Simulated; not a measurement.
# C₂H₃B (SMILES B1=CC1): single points off equilibrium

Aim: energy, forces and dipole at a frame of a short trajectory, from CCSD(T) and from density functionals.

Program: an electronic-structure code, Gaussian basis. Level of theory: single points in def2-TZVPP. These are calculated values, not measurements.

Correlated methods freeze the cores.

1 further run of the same task is left out (it didn't finish).

## (1) Starting geometry

SMILES `B1=CC1`, 6 atoms, charge 0, spin multiplicity 1.

Atoms are counted from 1 here; the program's logs count them from 0.

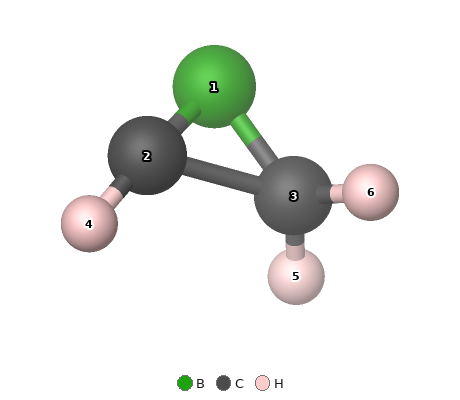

As it starts; boron green, carbon dark grey, hydrogen pink; atoms are numbered from 1 in the order of the file.

As a file:

```mol
C2H3B
  3D, bonds by distance, orders not assigned

  6  6  0  0  0  0  0  0  0  0999 V2000
   -1.1965   -0.0192   -0.1659 B   0  0
   -0.2753   -0.9877   -0.1034 C   0  0
    0.0517    0.6730    0.0681 C   0  0
    0.5110   -1.6846   -0.2839 H   0  0
    0.6046    1.1224   -0.7367 H   0  0
    0.3709    0.9853    1.0755 H   0  0
  1  2  8  0
  1  3  8  0
  2  3  8  0
  2  4  8  0
  3  5  8  0
  3  6  8  0
M  END
```

## (2) PBE-D4/def2-TZVPP

The input, run/in.yaml:

```yaml
crystal:
  periodic: [false, false, false]
  atoms:
    - {symbol: B, position_ang: [-1.196469, -0.019164, -0.165933]}
    - {symbol: C, position_ang: [-0.275336, -0.987689, -0.103379]}
    - {symbol: C, position_ang: [0.051709, 0.672998, 0.068063]}
    - {symbol: H, position_ang: [0.510987, -1.684564, -0.283950]}
    - {symbol: H, position_ang: [0.604628, 1.122396, -0.736658]}
    - {symbol: H, position_ang: [0.370895, 0.985294, 1.075530]}
basis:
  gaussian: {orbitals: def2-TZVPP}
hamiltonian: {xc: pbe, dispersion: d4}
output: {forces: true}
```

Started as:

```sh
$ dft run in.yaml --threads 2 --pin off --events-out ev --progress --plain --max-ram 3481MiB
```

The log of the run:

```text
Functional definition: PBE
  name "PBE"
  cite "Perdew, Burke & Ernzerhof, Phys. Rev. Lett. 77, 3865 (1996) doi:10.1103/PhysRevLett.77.3865"
  parent pbe
  parameter kappa = 0.804
  parameter beta = 0.06672455060314922
  exchange = pbe_x(kappa = kappa, mu = beta*pi^2/3)
  correlation = pbe_c(beta = beta)
706 factors; their error is unknown
mean field evaluation 1: about -2777.0373 eV, gradient 7.4e1 eV
mean field evaluation 2: about -2726.7080 eV, gradient 1.4e2 eV
mean field evaluation 4: about -2789.9191 eV, gradient 2.1e1 eV
mean field evaluation 8: about -2791.1330 eV, gradient 1.7e-1 eV
mean field evaluation 16: about -2791.1176 eV, gradient 8.6e-3 eV
mean field -2791.11759530 eV, -102.5716797399 hartree, gradient 1.9e-5 eV, S^2 0.000000; 1 other end points of the search recorded, 0 dependent functions left out
the calculation of the forces begins
reference -2791.11763100 eV, -102.5716810519 hartree; 10, 10 occupied and 125, 125 virtual orbitals, 706 factors
Total energy: -2791.19644106 eV, -102.5745772679 hartree
Atom 0 at    -1.196469    -0.019164    -0.165933 Å, force    -0.772937    -0.610937    -0.026753 eV/Å
Atom 1 at    -0.275336    -0.987689    -0.103379 Å, force    -0.379397    -0.804963    -0.399038 eV/Å
Atom 2 at     0.051709     0.672998     0.068063 Å, force     0.227438     1.469495     0.982727 eV/Å
Atom 3 at     0.510987    -1.684564    -0.283950 Å, force     0.188396    -0.522748     0.086475 eV/Å
Atom 4 at     0.604628     1.122396    -0.736658 Å, force     0.572424     0.401784    -0.487713 eV/Å
Atom 5 at     0.370895     0.985294     1.075530 Å, force     0.164076     0.067369    -0.155698 eV/Å
Dipole moment:     0.123086     0.143328    -0.038545 e Å
```

Run time: 4.3 s. Hardware: 2 threads of Intel Xeon at 2.50GHz, shared host; peak memory 0.12 GiB.

## (3) r2SCAN-D4/def2-TZVPP

Changes to run/in.yaml since step 2:

```diff
@@ -11,3 +11,3 @@
   gaussian: {orbitals: def2-TZVPP}
-hamiltonian: {xc: pbe, dispersion: d4}
+hamiltonian: {xc: r2scan, dispersion: d4}
 output: {forces: true}
```

Started as:

```sh
$ dft run in.yaml --threads 2 --pin off --events-out ev --progress --plain --max-ram 3481MiB
```

The log of the run, shortened:

```text
Functional definition: r2SCAN
  name "r2SCAN"
  cite "Furness, Kaplan, Ning, Perdew & Sun, J. Phys. Chem. Lett. 11, 8208 (2020) doi:10.1021/acs.jpclett.0c02405"
  cite "Furness, Kaplan, Ning, Perdew & Sun, J. Phys. Chem. Lett. 11, 9248 (2020) doi:10.1021/acs.jpclett.0c03077"
  parent r2scan
[...]
706 factors; their error is unknown
[...]
mean field -2793.21428435 eV, -102.6487316411 hartree, gradient 2.7e-5 eV, S^2 0.000000; 0 other end points of the search recorded, 0 dependent functions left out
[...]
reference -2793.21429495 eV, -102.6487320308 hartree; 10, 10 occupied and 125, 125 virtual orbitals, 706 factors
Total energy: -2793.23191418 eV, -102.6493795257 hartree
Atom 0 at    -1.196469    -0.019164    -0.165933 Å, force    -0.247716    -0.801393     0.027881 eV/Å
Atom 1 at    -0.275336    -0.987689    -0.103379 Å, force    -0.478780    -0.716980    -0.463991 eV/Å
Atom 2 at     0.051709     0.672998     0.068063 Å, force     0.177597     1.571472     0.990001 eV/Å
Atom 3 at     0.510987    -1.684564    -0.283950 Å, force    -0.014325    -0.365274     0.127942 eV/Å
Atom 4 at     0.604628     1.122396    -0.736658 Å, force     0.455989     0.308478    -0.307584 eV/Å
Atom 5 at     0.370895     0.985294     1.075530 Å, force     0.107235     0.003696    -0.374250 eV/Å
Dipole moment:     0.124882     0.153725    -0.039904 e Å
```

Wall time 4.9 s (2 threads of Intel Xeon at 2.50GHz, shared host); peak memory 0.14 GiB.

## (4) PBE0-D4/def2-TZVPP

Changes to run/in.yaml since step 3:

```diff
@@ -11,3 +11,3 @@
   gaussian: {orbitals: def2-TZVPP}
-hamiltonian: {xc: r2scan, dispersion: d4}
-output: {forces: true}
+hamiltonian: {xc: pbe0, dispersion: d4}
+output: {forces: true, orbitals: {seedname: orbitals}}
```

Started as:

```sh
$ dft run in.yaml --threads 2 --pin off --events-out ev --progress --plain --max-ram 3481MiB
```

The log of the run, shortened:

```text
Functional definition: PBE0
  name "PBE0"
  cite "Adamo & Barone, J. Chem. Phys. 110, 6158 (1999) doi:10.1063/1.478522"
[... 2 set-up lines as earlier in the session ...]
[...]
706 factors; their error is unknown
[...]
mean field -2791.36917232 eV, -102.5809250248 hartree, gradient 2.2e-5 eV, S^2 0.000000; 0 other end points of the search recorded, 0 dependent functions left out
[...]
reference -2791.36919872 eV, -102.5809259948 hartree; 10, 10 occupied and 125, 125 virtual orbitals, 706 factors
Total energy: -2791.43362484 eV, -102.5832936113 hartree
Atom 0 at    -1.196469    -0.019164    -0.165933 Å, force    -0.075637    -0.896122     0.065369 eV/Å
Atom 1 at    -0.275336    -0.987689    -0.103379 Å, force    -0.534399    -0.383596    -0.479554 eV/Å
Atom 2 at     0.051709     0.672998     0.068063 Å, force     0.115081     1.399878     0.979255 eV/Å
Atom 3 at     0.510987    -1.684564    -0.283950 Å, force    -0.023720    -0.387601     0.138146 eV/Å
Atom 4 at     0.604628     1.122396    -0.736658 Å, force     0.439302     0.285082    -0.299995 eV/Å
Atom 5 at     0.370895     0.985294     1.075530 Å, force     0.079372    -0.017642    -0.403221 eV/Å
Dipole moment:     0.111874     0.154899    -0.041809 e Å
```

Run time: 4.4 s. Hardware: 2 threads of Intel Xeon at 2.50GHz, shared host; peak memory 0.2 GiB.

## (5) wB97M-V/def2-TZVPP

Changes to run/in.yaml since step 4:

```diff
@@ -11,3 +11,3 @@
   gaussian: {orbitals: def2-TZVPP}
-hamiltonian: {xc: pbe0, dispersion: d4}
-output: {forces: true, orbitals: {seedname: orbitals}}
+hamiltonian: {xc: {name: wB97M-V}}
+output: {forces: true}
```

Started as:

```sh
$ dft run in.yaml --threads 2 --pin off --events-out ev --progress --plain --max-ram 3481MiB
```

The log of the run, shortened:

```text
Functional definition: wB97M-V
  name "wB97M-V"
  cite "Mardirossian & Head-Gordon, J. Chem. Phys. 144, 214110 (2016) doi:10.1063/1.4952647"
  cite "Becke, J. Chem. Phys. 107, 8554 (1997) doi:10.1063/1.475007"
  cite "Vydrov & Van Voorhis, J. Chem. Phys. 133, 244103 (2010) doi:10.1063/1.3521275"
  # Of w^i u^j: cxij and so on, Table III.
[...]
  gx(w, u) = 1 - cx + cx01*u + cx10*w
  gss(w, u) = css00 + css04*u^4 + css10*w + css20*w^2 + css43*w^4*u^3
  gos(w, u) = cos00 + cos10*w + (cos20 + cos21*u)*w^2 + (cos60 + cos61*u)*w^6
[...]
      + integral(e_c_pw_mod_opposite_spin*gos(b97_w_opposite, b97_u_opposite)) + vv10(b, c)
706 factors; their error is unknown
187 factors; integrals over basis functions are off by at most 1.3e-5 eV
[...]
mean field -2793.73391978 eV, -102.6678278911 hartree, gradient 6.7e-5 eV, S^2 0.000000; 0 other end points of the search recorded, 0 dependent functions left out
[...]
reference -2793.73396094 eV, -102.6678294036 hartree; 10, 10 occupied and 125, 125 virtual orbitals, 706 factors
Total energy: -2793.73396094 eV, -102.6678294036 hartree
Atom 0 at    -1.196469    -0.019164    -0.165933 Å, force     0.067389    -0.971258     0.094195 eV/Å
Atom 1 at    -0.275336    -0.987689    -0.103379 Å, force    -0.604649    -0.488269    -0.522417 eV/Å
Atom 2 at     0.051709     0.672998     0.068063 Å, force     0.145288     1.618794     0.991632 eV/Å
Atom 3 at     0.510987    -1.684564    -0.283950 Å, force    -0.071612    -0.322681     0.150509 eV/Å
Atom 4 at     0.604628     1.122396    -0.736658 Å, force     0.408120     0.218676    -0.230947 eV/Å
Atom 5 at     0.370895     0.985294     1.075530 Å, force     0.055465    -0.055263    -0.482972 eV/Å
Dipole moment:     0.106667     0.162751    -0.044153 e Å
```

Run time: 11 s. Hardware: 2 threads of Intel Xeon at 2.50GHz, shared host; peak memory 0.25 GiB.

## (6) CCSD(T)/def2-TZVPP

Changes to run/in.yaml since step 5:

```diff
@@ -11,3 +11,3 @@
   gaussian: {orbitals: def2-TZVPP}
-hamiltonian: {xc: {name: wB97M-V}}
+correlation: {method: ccsd_t}
 output: {forces: true}
```

Started as:

```sh
$ dft run in.yaml --threads 2 --pin off --events-out ev --progress --plain --max-ram 3481MiB
```

The log of the run, shortened:

```text
Functional definition: HF
  name "HF"
  cite "Fock, Z. Phys. 61, 126 (1930) doi:10.1007/BF01340294"
[... 1 set-up line as earlier in the session ...]
[...]
802 factors; integrals over basis functions are off by at most 1.0e-3 eV
[...]
mean field -2775.69527148 eV, -102.0049197931 hartree, gradient 5.2e-6 eV, S^2 0.000000; 0 other end points of the search recorded, 0 dependent functions left out; unrestricted orbitals would lower it
3 core orbitals not correlated: weight in the atoms' cores, before any rotation towards them, 1.000 or more for the frozen orbitals, at most 0.000 for the correlated occupied ones
reference -2775.69527148 eV, -102.0049197931 hartree; 7, 7 occupied and 125, 125 virtual orbitals, 802 factors
second order -11.58795553 eV of doubles, -0.00000000 eV of singles
cycle   1  -11.65399709 eV  change   -6.6e-2 eV  update   8.7e-2
[...]
cycle  14  -12.09576681 eV  change    4.5e-6 eV  update   2.0e-6
perturbative correction -0.68110907 eV, -0.0250302967 hartree
[...]
working
Total energy: -2788.47214736 eV, -102.4744613213 hartree
Atom 0 at    -1.196469    -0.019164    -0.165933 Å, force    -1.215705    -0.575936    -0.082904 eV/Å
Atom 1 at    -0.275336    -0.987689    -0.103379 Å, force    -0.040953    -1.169075    -0.435419 eV/Å
Atom 2 at     0.051709     0.672998     0.068063 Å, force     0.720033     1.895707     1.089033 eV/Å
Atom 3 at     0.510987    -1.684564    -0.283950 Å, force     0.027283    -0.348106     0.135769 eV/Å
Atom 4 at     0.604628     1.122396    -0.736658 Å, force     0.429054     0.251142    -0.279085 eV/Å
Atom 5 at     0.370895     0.985294     1.075530 Å, force     0.080288    -0.053732    -0.427394 eV/Å
Dipole moment:     0.147612     0.142988    -0.034038 e Å
```

Run time: 1.8 min. Hardware: 2 threads of Intel Xeon at 2.50GHz, shared host; peak memory 1.2 GiB.

## (7) The levels compared

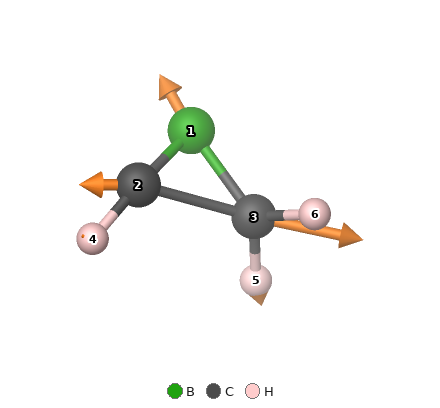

Forces at CCSD(T); the longest arrow is 2.30 eV/Å.

```tsv
method	RMS force component (eV/Å)	RMS error against CCSD(T) (eV/Å)	angle to CCSD(T) forces (°)	dipole (D)
PBE-D4	0.587	0.250	18.7	0.93
r2SCAN-D4	0.570	0.318	25.3	0.97
PBE0-D4	0.533	0.403	33.5	0.94
wB97M-V	0.582	0.412	34.9	0.96
CCSD(T)	0.720	reference	reference	1.00
```

Energy less the free neutral atoms in their ground states at the same level (atoms from separate runs):

Differences are taken before rounding.

```tsv
method	rung	energy less atoms (kJ/mol)	from CCSD(T) (kJ/mol)
PBE-D4	GGA	-2293.9	-154.0
r2SCAN-D4	meta-GGA	-2223.8	-83.9
PBE0-D4	hybrid	-2234.7	-94.8
wB97M-V	range-separated hybrid	-2213.5	-73.6
Hartree-Fock	wavefunction	-1544.3	+595.6
MP2	wavefunction	-2201.0	-61.1
CCSD	wavefunction	-2088.4	+51.6
CCSD(T)	wavefunction	-2140.0	0
```

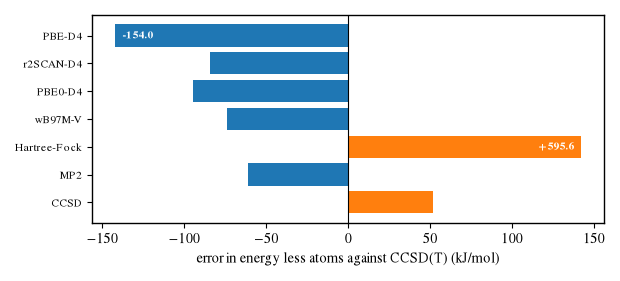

How far each level lands from CCSD(T). Bars with a number in them are cut short.

What each level took, beside its miss in the forces (shared host):

```tsv
method	time	RMS force error (eV/Å)
PBE-D4	4.3 s	0.250
r2SCAN-D4	4.9 s	0.318
PBE0-D4	4.4 s	0.403
wB97M-V	11 s	0.412
CCSD(T)	1.8 min	0
```

## (8) Results

| quantity | value |
| --- | --- |
| energy less free atoms, CCSD(T)/def2-TZVPP | -2140.0 kJ/mol |
| RMS force component | 0.533 to 0.720 eV/Å over the methods |
| RMS force error | PBE-D4 0.250, r2SCAN-D4 0.318, PBE0-D4 0.403, wB97M-V 0.412 eV/Å |
| HOMO and LUMO, PBE0-D4 | -6.34 and -2.82 eV |
| T1 diagnostic | 0.016 |

In words: Against CCSD(T) the functionals' energies less atoms differ by -154.0 to -73.6 kJ/mol, PBE-D4 by -154.0 kJ/mol. The reference is not at the basis limit: in triple zeta CCSD(T) underbinds, which counts against methods that bind more; the gaps are no ranking. For forces PBE-D4 does best and wB97M-V worst. Frozen-core CCSD(T) forces in triple zeta carry basis errors of their own, and this is one geometry, so small gaps rank nothing. The restricted Hartree–Fock reference is unstable towards an unrestricted one at one or more of these structures.
